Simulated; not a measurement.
# Atomic motion in the optical modes of HfO₂

HfO₂ (space group P2₁/c, No. 14), with a = 5.048 Å, b = 5.141 Å, c = 5.216 Å and β = 99.6°. Drawn are two of the zone-centre modes. The arrows give direction and relative size of each atom's displacement. Modes computed with LDA by linear response (a plane-wave cutoff of 420 eV and 4 × 4 × 4 k-points), at the computed lattice constants.

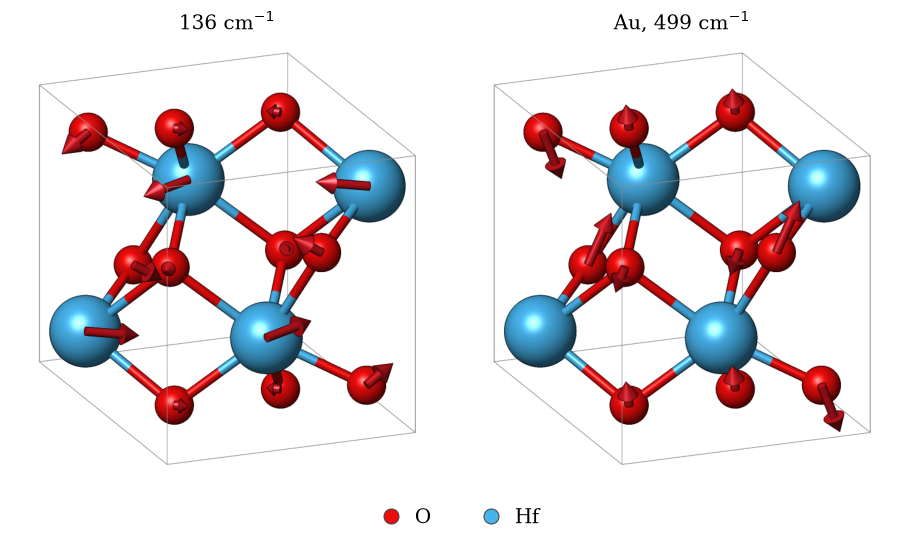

- The mode at 136 cm⁻¹: Hf has 96 % of the kinetic energy. It absorbs no infrared light.
- The Au mode at 499 cm⁻¹: O has 99 % of the kinetic energy. It absorbs infrared light.
- For polar vibrations these are the transverse frequencies; the longitudinal partner, which the crystal's own electric field lifts, lies higher.

Cost of the run (DFPT phonons, LDA, HfO2, 12 atoms, k-mesh 4×4×4, cutoff 420 eV): 2.8 min of wall time on 8 threads of Arm Neoverse V2, shared host.
